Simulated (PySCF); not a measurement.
# CCSD(T)/STO-3G run of CH4O (methanol)

Aim: the vertical ionisation energy of CH4O (methanol) at CCSD(T)/STO-3G, from 2 runs. 

The results are computed with PySCF 2.14.0.

6 further runs of the same task are left out: 6 set aside as unsound or not needed.

**What was measured.**

NIST CCCBDB quotes, for the gas: vertical ionisation energy 10.96 eV.

The results are compared with them further down.

### 1 The structure to begin with

CH4O: 6 atoms, total charge 0, spin state singlet. SMILES: `CO`. The coordinates come from a PBE0-D4/def2-TZVP relaxation.

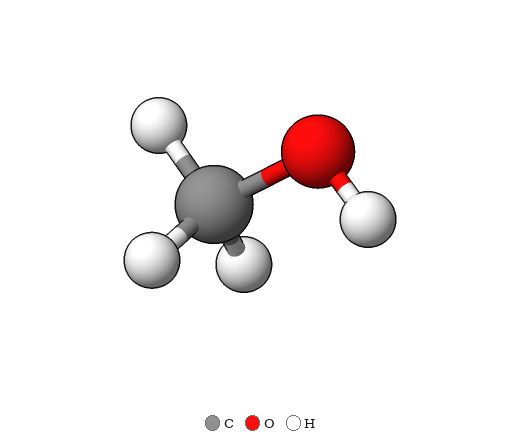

Viewed from a chosen angle; carbon grey, oxygen red, hydrogen white.

### 2 The energy at CCSD(T)/STO-3G

calc.py reads:

```python
from pyscf import gto, scf, cc

mol = gto.M(
    atom='''
C     -0.088400    -0.207400    -0.275700
O     -0.165000     0.316500     1.030100
H     -0.864700    -0.968400    -0.360900
H      0.878800    -0.683600    -0.479200
H     -0.272700     0.554400    -1.043400
H      0.512100     0.988500     1.129100
''',
    max_memory=1860,
    verbose=3,
    charge=0,
    spin=0,
    basis='sto-3g',
)

calc0 = scf.RHF(mol)
calc0.conv_tol = 1e-10
calc0.kernel()
if not calc0.converged:
    calc0 = calc0.newton().run(calc0.mo_coeff, calc0.mo_occ)

mycc = cc.CCSD(calc0, frozen=2)
mycc.kernel()
e_t = mycc.ccsd_t()
energy = mycc.e_tot + e_t
print('E(%s) = %.9f' % ('CCSD(T)', energy))
```

Launch:

```
OMP_NUM_THREADS=1 python calc.py
```

Log:

```text
converged SCF energy = -113.546797110374
E(CCSD) = -113.6640192715836  E_corr = -0.1172221612094338
CCSD(T) correction = -0.000747955432522677
E(CCSD(T)) = -113.664767227
```

It took 0.71 s on 1 thread of Arm Neoverse V1, shared host; peak memory 0.1 GiB.

### 3 The doublet cation

input.py reads:

```python
from pyscf import gto, cc

molecule = gto.M(
    atom='''
C   -0.088400  -0.207400  -0.275700
O   -0.165000   0.316500   1.030100
H   -0.864700  -0.968400  -0.360900
H    0.878800  -0.683600  -0.479200
H   -0.272700   0.554400  -1.043400
H    0.512100   0.988500   1.129100
''',
    basis='sto-3g',
    max_memory=1860,
    charge=1,
    verbose=3,
    spin=1,
)

hf = molecule.UHF()
hf.conv_tol = 1e-10
hf.kernel()
if not hf.converged:
    hf = hf.newton().run(hf.mo_coeff, hf.mo_occ)

mycc = cc.CCSD(hf, frozen=2)
mycc.kernel()
e_t = mycc.ccsd_t()
e_tot = mycc.e_tot + e_t
print('E = %.10f Eh' % e_tot)
```

Launch:

```
OMP_NUM_THREADS=1 python input.py
```

Log:

```text
converged SCF energy = -113.278508598212  <S^2> = 0.75729867  2S+1 = 2.0072854
E(UCCSD) = -113.38827008844  E_corr = -0.1097614902280473
UCCSD(T) correction = -0.000854669614779001
E = -113.3891247581 Eh
```

Run time: 0.89 s. Hardware: 1 thread of Arm Neoverse V1, shared host; peak memory 0.12 GiB.

### 4 Results

At CCSD(T)/STO-3G, 2 core orbitals frozen:

| quantity | value |
| --- | --- |
| singlet CH4O: total energy | -113.66477 Eh |
| singlet CH4O: dipole moment (Hartree–Fock density) | 1.48 D |
| singlet CH4O: HOMO energy (Hartree–Fock orbitals) | -9.68 eV |
| singlet CH4O: LUMO energy (Hartree–Fock orbitals) | 16.04 eV |
| singlet CH4O: HOMO–LUMO gap (Hartree–Fock orbitals) | 25.72 eV |
| singlet CH4O: correlation energy (2 core orbitals frozen) | -118.0 mEh |
| singlet CH4O: (T) correction | -0.75 mEh |
| singlet CH4O: T1 diagnostic | 0.006 |
| doublet cation: total energy | -113.38912 Eh |
| doublet cation: HOMO energy (Hartree–Fock orbitals) (highest over α and β) | -21.82 eV |
| doublet cation: LUMO energy (Hartree–Fock orbitals) (lowest over α and β) | -4.78 eV |
| doublet cation: correlation energy (2 core orbitals frozen) | -110.6 mEh |
| doublet cation: (T) correction | -0.85 mEh |
| doublet cation: ⟨S²⟩ of the reference determinant | 0.757 |
| doublet cation: T1 diagnostic | 0.017 |
| vertical ionisation energy (to the doublet cation) | 7.501 eV |

Removing an electron at fixed nuclei costs 7.50 eV (724 kJ/mol). The measured vertical value is 10.96 eV (NIST CCCBDB): this level is 3.46 eV (32 %) too low. In a minimal basis such a difference can be off by several eV, whatever the method. The triples (singlet CH4O) make up 0.6 % of the correlation energy. The triples (doublet cation) make up 0.8 % of the correlation energy.
